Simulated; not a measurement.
## Magnetic state of GdMg from several starts

Does GdMg prefer parallel or opposed moments?

Main program and level: unnamed code; PBE with U = 3.6 eV on Gd f; plane-wave spin-polarised DFT, collinear, default PAW files, self-consistent single point.

In doubt: warnings of the run leave room for a lower electronic state (steps 3, 4), so energies may not be the lowest and differences between runs may mislead.

**1. Set-up**

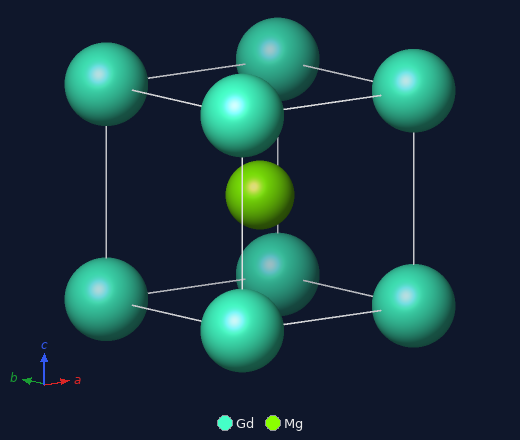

The cell as given, from a free direction (gadolinium teal, magnesium green). Some periodic images of atoms are drawn too.

As a file:

```cif
data_structure
_symmetry_space_group_name_H-M 'Pm-3m'
_symmetry_Int_Tables_number 221
_cell_length_a 3.8240
_cell_length_b 3.8240
_cell_length_c 3.8240
_cell_angle_alpha 90.000
_cell_angle_beta 90.000
_cell_angle_gamma 90.000
_cell_volume 55.92
loop_
_atom_site_label
_atom_site_type_symbol
_atom_site_symmetry_multiplicity
_atom_site_Wyckoff_symbol
_atom_site_fract_x
_atom_site_fract_y
_atom_site_fract_z
_atom_site_occupancy
Gd1 Gd 1 a 0.00000 0.00000 0.00000 1
Mg1 Mg 1 b 0.50000 0.50000 0.50000 1
```

**2. Start 1: ferro +**

A self-consistent run from these starting moments shows which magnetic state they lead to.

All moments start parallel, the simplest order.

input.yaml

```yaml
crystal:
  lattice:
    - [3.824, 0.0, 0.0]
    - [0.0, 3.824, 0.0]
    - [0.0, 0.0, 3.824]
  atoms:
    - { symbol: Gd, position: [0.0, 0.0, 0.0], spin: 7.0 }
    - { symbol: Mg, position: [0.5, 0.5, 0.5] }
magnetization:
  spin_polarized: true
kpoints:
  mp_grid: { grid: [10, 10, 10] }
hamiltonian:
  xc: pbe
  hubbard: { sites: [{ species: Gd, l: f, u_eff: 3.6 }] }
scf:
  occupations: { method: fermi_dirac, width: 0.15 }
checkpoint:
  write: ground.run
  compress: false
  write_wavefunctions: false
  write_every: 100000
```

The run is started by

```
$ dft run input.yaml --threads 2 --pin off --max-ram 5120MiB --backend cpu --events-out ev --progress --plain --runs-dir out
```

Numbers of over 12 decimals in the logs are rounded to 6 here.

The log of the run:

```text
Gd: projections on atomic orbitals take those of the free atom [Kr 4d10] 4f7 5s2 5p6 5d1 6s2, of charge +0.00 (hamiltonian.pseudopotentials.projection_atoms); the dataset's partial waves leave at most 2.5e-4 of an orbital's norm unspanned inside its sphere
Mg: projections on atomic orbitals take those of the free atom [He] 2s2 2p6 3s2, of charge +0.00 (hamiltonian.pseudopotentials.projection_atoms); the dataset's partial waves leave at most 2.0e-8 of an orbital's norm unspanned inside its sphere
Engine: dft, aarch64-unknown-linux-gnu
Pseudopotentials: kind: paw
Pseudopotential: Gd, paw, valence charge 18, recommended cutoff 420 eV (normal), Gd.paw
Pseudopotential: Mg, paw, valence charge 10, recommended cutoff 420 eV (normal), Mg.paw
Functional definition: PBE
  parameter kappa = 0.804
  parameter beta = 0.066725
  exchange = pbe_x(kappa = kappa, mu = beta*pi^2/3)
  correlation = pbe_c(beta = beta)
Crystal: 2 atoms, lattice volume = 55.918 Å³
Basis set: ecut = 420 eV, 1045 PW (Γ)
Bands: 22, of which v1, the nominal top of the filled ones, is band 14 counted from 1 (13 counted from 0)
Symmetry: 48 space group operations
Space group: Pm-3m (ITA 221), of the structure as read, at distance tolerance 3.8e-5 Å
Magnetic group: BNS 221.92 (UNI 1594), of the structure as read, at distance tolerance 3.8e-5 Å
k-points: 56 of 1000
Non-local potential: Gd, projectors of the file, l = 0: 3, l = 1: 2, l = 2: 2, l = 3: 3
Non-local potential: Mg, projectors of the file, l = 0: 3, l = 1: 2, l = 2: 1
PAW form: soft (Blöchl's): semilocal exchange-correlation on the pseudo side does not see the compensation charge
PAW one-centre angular grid: Gd, 590 points (default); XC on 64 Gauss nodes
PAW one-centre angular grid: Mg, 110 points (default); XC on 64 Gauss nodes
Initial density: superposition of atomic densities (chi_scale 0.1, normalization cell)
Starting moments: Σ|m| = 7 μB on 1 of 2 sites
Initial wavefunctions: pseudopotential atomic-orbital guess
Functional: x = pbe(κ = 0.804, μ = 0.219515), c = pbe(β = 0.066725)
iter 1 solved again at ethr=1.25e-3 eV; its pass at ethr=3.10e-3 eV (dr2=3.50e-1 eV) is discarded
SCF iter   1: F=—  HF=-11255.557047 eV  |F-HF|=—  |Δ(HF+E_count)|=         —  Δρ=3.06e-2 (↑1.03e-2 ↓3.06e-2)  dr2=3.49e-1  dr2_m=1.87e-1  M=7.294 μB ∫|m|=7.295 μB  β_m=0.30  ethr=1.25e-3  ⟨swp⟩=1.0  Hψ=13353  notcnv=0
Mixer restart at iter 1: flushing history
preconditioner: auto → Kerker (q_TF=auto, 2.431 Å⁻¹)  [metal: Δε(μ)=0.007 eV  Ē_g=7.078 eV  σ=0.150 eV  W_gap=0.01  n_scr=18 (ndim 8)  ℏωp=17.2 eV  f_vac=0.000  D(μ)=2.73/eV (n_scr^D=26)]
spin=Collinear: Kerker preconditioning applied to the charge; magnetization (m = ρ↑ − ρ↓) channel mixes plain (no charge-response kernel on spin).
SCF iter   2: F=—  HF=-11255.738887 eV  |F-HF|=—  |Δ(HF+E_count)|=   1.82e-1  Δρ=2.61e-2 (↑8.98e-3 ↓2.61e-2)  dr2=2.61e-1  dr2_m=1.38e-1  M=7.357 μB ∫|m|=7.358 μB  β_m=0.35  ethr=1.25e-3  ⟨swp⟩=2.1  Hψ=3044  notcnv=0
SCF iter   3: F=—  HF=-11256.136265 eV  |F-HF|=—  |Δ(HF+E_count)|=   3.97e-1  Δρ=1.23e-2 (↑3.00e-3 ↓1.23e-2)  dr2=9.26e-2  dr2_m=2.15e-2  M=7.571 μB ∫|m|=7.573 μB  β_m=0.51  ethr=9.32e-4  ⟨swp⟩=2.3  Hψ=5021  notcnv=0
SCF iter   4: F=—  HF=-11256.162750 eV  |F-HF|=—  |Δ(HF+E_count)|=   2.65e-2  Δρ=6.69e-3 (↑1.76e-3 ↓6.69e-3)  dr2=1.19e-2  dr2_m=7.95e-3  M=7.685 μB ∫|m|=7.688 μB  β_m=0.58  ethr=3.31e-4  ⟨swp⟩=2.4  Hψ=5352  notcnv=0
SCF iter   5: F=—  HF=-11256.204619 eV  |F-HF|=—  |Δ(HF+E_count)|=   4.19e-2  Δρ=9.82e-4 (↑9.22e-4 ↓9.82e-4)  dr2=1.49e-3  dr2_m=1.68e-4  M=7.669 μB ∫|m|=7.672 μB  β_m=0.79  ethr=4.26e-5  ⟨swp⟩=2.0  Hψ=5001  notcnv=0
SCF iter   6: F=—  HF=-11256.205172 eV  |F-HF|=—  |Δ(HF+E_count)|=   5.53e-4  Δρ=8.66e-4 (↑4.11e-4 ↓8.66e-4)  dr2=7.05e-4  dr2_m=1.10e-4  M=7.681 μB ∫|m|=7.684 μB  β_m=0.89  ethr=5.34e-6  ⟨swp⟩=2.2  Hψ=3746  notcnv=0
SCF iter   7: F=—  HF=-11256.205780 eV  |F-HF|=—  |Δ(HF+E_count)|=   6.08e-4  Δρ=9.29e-5 (↑8.56e-5 ↓9.29e-5)  dr2=1.41e-5  dr2_m=1.37e-6  M=7.694 μB ∫|m|=7.697 μB  β_m=0.95  ethr=2.52e-6  ⟨swp⟩=2.0  Hψ=3951  notcnv=0
SCF iter   8: F=—  HF=-11256.205787 eV  |F-HF|=—  |Δ(HF+E_count)|=   6.64e-6  Δρ=5.36e-5 (↑1.98e-5 ↓5.36e-5)  dr2=3.02e-6  dr2_m=3.87e-7  M=7.696 μB ∫|m|=7.699 μB  β_m=0.97  ethr=5.02e-8  ⟨swp⟩=2.0  Hψ=3752  notcnv=0
SCF iter   9: F=—  HF=-11256.205789 eV  |F-HF|=—  |Δ(HF+E_count)|=   1.73e-6  Δρ=2.86e-5 (↑5.79e-6 ↓2.86e-5)  dr2=5.52e-7  dr2_m=9.97e-8  M=7.696 μB ∫|m|=7.699 μB  β_m=0.95  ethr=1.08e-8  ⟨swp⟩=2.0  Hψ=3157  notcnv=0
SCF iter  10: F=—  HF=-11256.205789 eV  |F-HF|=—  |Δ(HF+E_count)|=   5.40e-7  Δρ=1.29e-5 (↑3.22e-6 ↓1.29e-5)  dr2=9.81e-8  dr2_m=2.37e-8  M=7.696 μB ∫|m|=7.699 μB  β_m=0.95  ethr=1.97e-9  ⟨swp⟩=2.5  Hψ=3770  notcnv=0
SCF iter  11: F=-11256.205789 eV  HF=-11256.205789 eV  |F-HF|=5.46e-10  |Δ(HF+E_count)|=   1.54e-7  Δρ=1.65e-6 (↑9.53e-7 ↓1.65e-6)  dr2=1.06e-9  dr2_m=6.66e-10  M=7.696 μB ∫|m|=7.699 μB  ethr=3.51e-10  ⟨swp⟩=1.2  Hψ=6904  notcnv=0
SCF 1 converged in 11 iterations: F = -11256.205789 eV  dr2 = 1.06e-9
  greatest PAW one-centre occupation: 1.000 electrons in one spin orbital (limit 2), on the Mg atom at site 1 (counted from 0), in its partial waves of l = 0
SCF converged after 11 iterations
Magnetization: 7.6959 μB (17.8480 up, 10.1520 down)
Absolute magnetization: 7.6997 μB (∫|ρ↑−ρ↓|, with the PAW one-centre terms)
Spin contamination: 0.0242 ħ² per cell (⟨S²⟩ above its minimum at these occupations)
Per-site moments (μB) at R_I (Å): [(7.314069, 1.366068), (0.033349, 1.366068)]
Free energy (F): -11256.205789 eV
Harris-Foulkes:  -11256.205789 eV  (|F-HF|=5.46e-10)
Internal energy: -11256.076331 eV  (E = F + TS)
E sigma→0 (E₀):  -11256.141060 eV
Entropy (-TS):   -0.129459 eV (-64.729 meV/atom)
Fermi energy:    9.488098 eV
--- Per-component energies (eV) ---
  E_band       = -415.966027
  E_kinetic    = 478.814264
  E_local      = -3766.773479  (includes V_loc(G=0)·N_el)
  E_nonlocal   = 380.960482
  E_hartree    = 1461.288275
  E_xc         = -262.198458
  E_vxc        = -290.187286  (∫ρ·V_xc dr)
  E_hubbard    = 0.035167  (on-site DFT+U / exact-exchange correction)
  E_vhub       = -12.556074  (the Hubbard potential's part of the band-sum identity)
  E_paw        = -6739.610699  (= ΣΔE_a)
  E_vpaw       = -128.799848  (= ΣTr[D̂ρ^β])
  E_aug_tail   = -0.000001  (compensation charges beyond the density's cutoff)
  E_ewald      = -2808.591882
  E_smearing   = -0.129459  (= −TS)
  E_closure    = 0.000000  (closes the sum)
  Σ components = -11256.205789   (vs F -11256.205789, Δ=0.00e0)
Occupation matrices written to <dir>
```

It took 5.1 s on 2 threads of Arm Neoverse V2, shared host; peak memory 0.46 GiB; 9.6 s of CPU time.

Site moment by atom:

```
atom  site moment (μB)
 Gd1              7.31
 Mg2              0.03
```

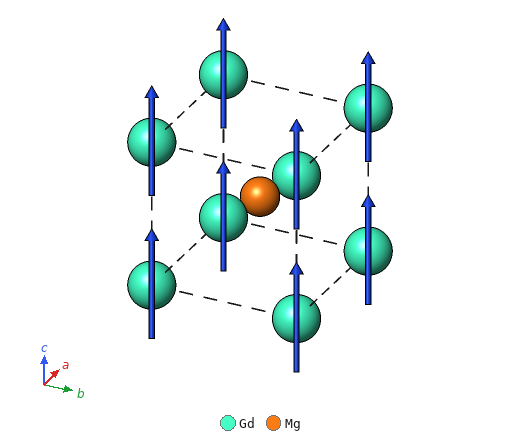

Site moment as arrows, the longest 7.31 μB. Up and down stand for the sign. Arrows give size and sign along the axis of quantisation, drawn up and down the page. Some periodic images of atoms are drawn too.

The run ends ferromagnetic, with moments up to 7.31 μB.

**3. Order 2, typed as antiferro q=(0,1/2,1/2) +−**

Wavevectors q are in fractions of the reciprocal vectors of the first cell as typed.

Opposed moments come next; the k mesh has the same density, so that energies compare.

This order needs a doubled cell of 4 atoms.

input.yaml, the sections that differ from step 2:

```yaml
crystal:
  lattice:
    - [3.824, 0.0, 0.0]
    - [0.0, 7.648, 0.0]
    - [0.0, 3.824, 3.824]
  atoms:
    - { symbol: Gd, position: [0.0, 0.0, 0.0], spin: 7.0 }
    - { symbol: Gd, position: [0.0, 0.5, 0.0], spin: -7.0 }
    - { symbol: Mg, position: [0.5, 0.0, 0.5] }
    - { symbol: Mg, position: [0.5, 0.5, 0.5] }
kpoints:
  mp_grid: { grid: [10, 5, 10] }
# magnetization, hamiltonian, scf, checkpoint: as in step 2
```

The log of the run:

```text
[...]
band count auto-derived: 43 (N_el = 56.0; filled up to band 28; 42 by the electrons, moments and atoms)
[...]
Crystal: 4 atoms, lattice volume = 111.837 Å³
Basis set: ecut = 420 eV, 2137 PW (Γ)
Bands: 43, of which v1, the nominal top of the filled ones, is band 28 counted from 1 (27 counted from 0)
Symmetry: 16 space group operations
[...]
k-points: 72 of 500
[...]
Starting moments: Σ|m| = 14 μB on 2 of 4 sites
Starting magnetic order: antiferromagnet; a translation exchanges its spin sublattices: spin-degenerate at every k-point
[...]
SCF iter  12: F=-22512.413872 eV  HF=-22512.413872 eV  |F-HF|=1.13e-10  |Δ(HF+E_count)|=   2.90e-9  Δρ=3.21e-7 (↑3.21e-7 ↓3.21e-7)  dr2=2.18e-10  dr2_m=1.78e-11  M=0.000 μB ∫|m|=15.457 μB  ethr=5.33e-12  ⟨swp⟩=1.3  Hψ=8721  notcnv=0
SCF 1 converged in 12 iterations: F = -22512.413872 eV  dr2 = 2.18e-10
[...]
WARN: an SCF from ferromagnetic starting moments (-7.00, -7.00, 0.00, 0.00 Bohr magnetons, atom by atom) was not made, by what the run has read of turns of its moments that order reads lower: the deck asks for what bars it, or types moments that do (magnetization.spin_polarized, in the input reference, names some of the keys), or the run goes by scf.lower_state_search: light, the default, which as a rule tries one only behind a close that has lost an order of both signs, or on which an open d or half-filled 4f shell of a PAW file has lost a moment that was set nearer to Hund's than to what is left; [rest of the remark cut]
SCF converged after 12 iterations
Magnetization: 0.0000 μB (28.0000 up, 28.0000 down)
Absolute magnetization: 15.4581 μB (∫|ρ↑−ρ↓|, with the PAW one-centre terms)
[...]
Per-site moments (μB) at R_I (Å): [(7.325237, 1.366068), (-7.325237, 1.366068), (-1.91752424675703e-16, 1.366068), (1.722890561995457e-16, 1.366068)]
Free energy (F): -22512.413872 eV
[...]
Internal energy: -22512.120624 eV  (E = F + TS)
E sigma→0 (E₀):  -22512.267248 eV
Entropy (-TS):   -0.293248 eV (-73.312 meV/atom)
Fermi energy:    9.481687 eV
[...]
Occupation matrices written to <dir>
```

It took 18 s on 2 threads; peak memory 0.82 GiB.

Site moment by atom:

```
atom  site moment (μB)
 Gd1              7.33
 Gd2             -7.33
 Mg3              0.00
 Mg4              0.00
```

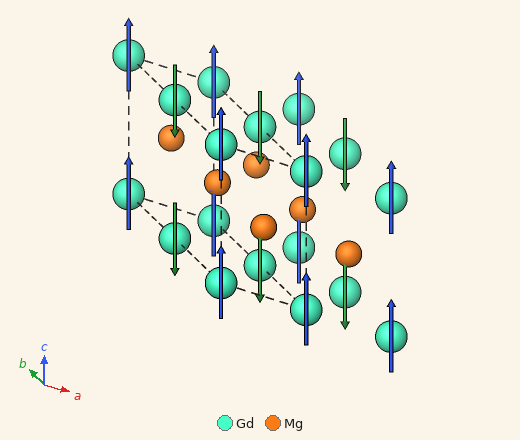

Site moment as arrows, the longest 7.33 μB. Up and down stand for the sign. Arrows give size and sign along the axis of quantisation, drawn up and down the page. The two directions have two colours. 2×1×1 cells are drawn. Some periodic images of atoms are drawn too.

The run ends antiferromagnetic, with moments up to 7.33 μB, 0.573 meV an atom below the first run in free energy.

**4. Order 3, typed as antiferro q=(1/2,1/2,1/2) +−**

The density is converged from the given moments; the state reached depends on that start.

The cell is doubled to 4 atoms to hold this order.

This run holds the same structure in another cell (a 3.824 → 7.648 Å, b 7.648 → 5.408 Å, α 45.0 → 60.0°, β 90.0 → 45.0°, γ 90.0 → 45.0°).

input.yaml, the sections that differ from step 3:

```yaml
crystal:
  lattice:
    - [7.648, 0.0, 0.0]
    - [3.824, 3.824, 0.0]
    - [3.824, 0.0, 3.824]
  atoms:
    - { symbol: Gd, position: [0.0, 0.0, 0.0], spin: 7.0 }
    - { symbol: Gd, position: [0.5, 0.0, 0.0], spin: -7.0 }
    - { symbol: Mg, position: [0.75, 0.5, 0.5] }
    - { symbol: Mg, position: [0.25, 0.5, 0.5] }
kpoints:
  mp_grid: { grid: [5, 10, 10] }
# magnetization, hamiltonian, scf, checkpoint: as in step 3
```

The log of the run:

```text
[...]
Crystal: 4 atoms, lattice volume = 111.837 Å³
Basis set: ecut = 420 eV, 2133 PW (Γ)
Bands: 43, of which v1, the nominal top of the filled ones, is band 28 counted from 1 (27 counted from 0)
[... 1 set-up line left out ...]
[...]
k-points: 28 of 500
[...]
Starting moments: Σ|m| = 14 μB on 2 of 4 sites
[...]
Per-site moments (μB) at R_I (Å): [(7.214095, 1.366068), (-7.214095, 1.366068), (-1.2340198898587378e-17, 1.366068), (8.698702605753748e-17, 1.366068)]
Free energy (F): -22512.354472 eV
[...]
Internal energy: -22512.050659 eV  (E = F + TS)
E sigma→0 (E₀):  -22512.202566 eV
Entropy (-TS):   -0.303814 eV (-75.953 meV/atom)
Fermi energy:    9.469942 eV
[...]
Occupation matrices written to <dir>
[key lines of the parts left out:]
SCF converged after 11 iterations
Magnetization: 0.0000 μB (28.0000 up, 28.0000 down)
```

Run time: 6.8 s. Hardware: 2 threads; peak memory 0.59 GiB.

Site moment by atom:

```
atom  site moment (μB)
 Gd1              7.21
 Gd2             -7.21
 Mg3              0.00
 Mg4              0.00
```

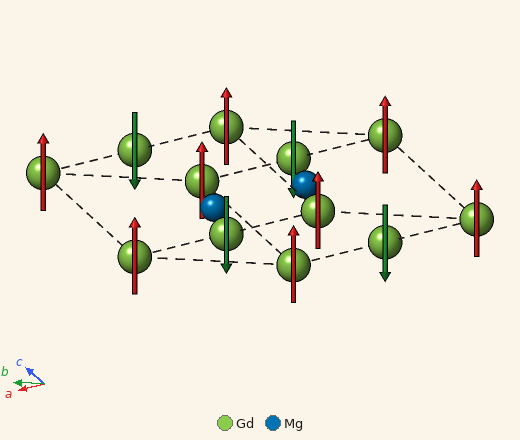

Site moment as arrows, the longest 7.21 μB. Up and down stand for the sign. Arrows give size and sign along the axis of quantisation, drawn up and down the page. The two directions have two colours. Some periodic images of atoms are drawn too.

The run ends antiferromagnetic, with moments up to 7.21 μB, 14.3 meV an atom above the first run in free energy.

**5. Run 4 (antiferro q=(0,0,1/2) +−)**

This order needs a doubled cell of 4 atoms.

This run holds the same structure in another cell (a 7.648 → 3.824 Å, b 5.408 → 3.824 Å, c 5.408 → 7.648 Å, α 60.0 → 90.0°, β 45.0 → 90.0°, γ 45.0 → 90.0°).

input.yaml, the sections that differ from step 4:

```yaml
crystal:
  lattice:
    - [3.824, 0.0, 0.0]
    - [0.0, 3.824, 0.0]
    - [0.0, 0.0, 7.648]
  atoms:
    - { symbol: Gd, position: [0.0, 0.0, 0.0], spin: 7.0 }
    - { symbol: Gd, position: [0.0, 0.0, 0.5], spin: -7.0 }
    - { symbol: Mg, position: [0.5, 0.5, 0.25] }
    - { symbol: Mg, position: [0.5, 0.5, 0.75] }
kpoints:
  mp_grid: { grid: [10, 10, 5] }
# magnetization, hamiltonian, scf, checkpoint: as in step 4
```

The log of the run:

```text
[...]
Crystal: 4 atoms, lattice volume = 111.837 Å³
Basis set: ecut = 420 eV, 2153 PW (Γ)
Bands: 43, of which v1, the nominal top of the filled ones, is band 28 counted from 1 (27 counted from 0)
[... 1 set-up line left out ...]
[...]
k-points: 63 of 500
[...]
Starting moments: Σ|m| = 14 μB on 2 of 4 sites
[...]
Per-site moments (μB) at R_I (Å): [(7.314472, 1.366068), (-7.314472, 1.366068), (-1.5051427460976e-15, 1.366068), (1.6488497116082578e-15, 1.366068)]
Free energy (F): -22512.423850 eV
[...]
Internal energy: -22512.141768 eV  (E = F + TS)
E sigma→0 (E₀):  -22512.282809 eV
Entropy (-TS):   -0.282083 eV (-70.521 meV/atom)
Fermi energy:    9.462609 eV
[...]
Occupation matrices written to <dir>
[key lines of the parts left out:]
SCF converged after 12 iterations
Magnetization: 0.0000 μB (28.0000 up, 28.0000 down)
```

Run time: 16 s. Hardware: 2 threads; peak memory 0.75 GiB.

The run ends antiferromagnetic, with moments up to 7.31 μB, 3.07 meV an atom below the first run in free energy.

**6. Energies of the orders**

Lowest of the starts tried; no proof of the ground state. Ranking, by row:

```
                 typed order        final state  order kept  energy over the lowest (meV an atom)  energy (meV a magnetic atom)  largest moment (μB)  net moment (μB a cell)  atoms
    antiferro q=(0,0,1/2) +-  antiferromagnetic         yes                                     0                             0                7.314                       0      4
  antiferro q=(0,1/2,1/2) +-  antiferromagnetic         yes                                 2.495                         4.989                7.325                       0      4
                     ferro +      ferromagnetic         yes                                 3.068                         6.136                7.314                   7.696      2
antiferro q=(1/2,1/2,1/2) +-  antiferromagnetic         yes                                 17.34                         34.69                7.214                       0      4
```

**7. Do the couplings give these energies?**

Couplings from a run on the lowest state (constrained moments), for some of the shells:

```
 pair  distance (Å)  mean J (meV)  range within the shell (meV)
Gd–Gd          3.82          1.63                           2.8
Gd–Gd          5.41         -1.74                          0.53
Gd–Gd          6.62       0.00952                             0
Gd–Gd          7.65        8.5e-4                          0.13
Gd–Gd          8.55         0.144                          0.13
Gd–Gd          9.37         0.236                         0.065
```

With E = −Σ J e·e over ordered pairs, summed pair by pair out to 10.82 Å, the orders cost (meV a magnetic atom):

```
                 typed order  self-consistent  from the couplings
    antiferro q=(0,0,1/2) +-              0.0                 0.0
  antiferro q=(0,1/2,1/2) +-              5.0                 0.0
                     ferro +              6.1                 1.0
antiferro q=(1/2,1/2,1/2) +-             34.7                27.6
```

**8. Summary of results**

- lowest state found: antiferromagnetic (typed antiferro q=(0,0,1/2) +−)
- largest site moment in that state: 7.31 μB
- net moment a cell in that state: 0 μB
- next state: antiferromagnetic, 4.99 meV a magnetic atom higher

Of the runs that finished, the antiferromagnetic state from the start «antiferro q=(0,0,1/2) +−» lies lowest, with moments up to 7.31 μB, 5.0 meV a magnetic atom below the next, another antiferromagnetic state. The moments on Gd change by no more than 2 % between the orders, so they keep their size. A coupling run on the lowest state with moments reads a negative rotation (-31 meV a cell at q = (0.00, -0.50, 0.00) of its cell, a point of a coarse mesh), so another order, collinear or not, may lie lower; for orders in the ranking the self-consistent energies outweigh this reading. The couplings rank the orders as the self-consistent runs do; the largest miss is 7.07 meV, on an order at 34.7 meV. These are free energies at a smearing of 0.15 eV.

What this leaves open: Only free energies at a smearing of 0.15 eV are compared; with states at the Fermi level the differences shift at zero width. Only the starts of this study were tried; further patterns, canted and longer-period orders are not in the ranking. The cell is a database entry; whether it is the phase that this substance takes at low temperature was not checked, so the results belong to this structure alone. The 4f shell is half filled, so it carries no orbital moment to first order.

[Logs and program files are shortened in this print: banners, set-up blocks, solver, clock and traceback lines can be left out without a mark of their own.]

[Logs are printed without paths, hosts, clocks, repeated set-up lines and the standing remarks that a program may print on its own settings, such as how far it seeks lower states.]

[Hosts, paths, dates, database ids (printed as entryN), source tags and the programs' standing remarks are cut or masked in the printed files.]

[Where a cell is said to come from a database of computed structures, the database is the Materials Project.]
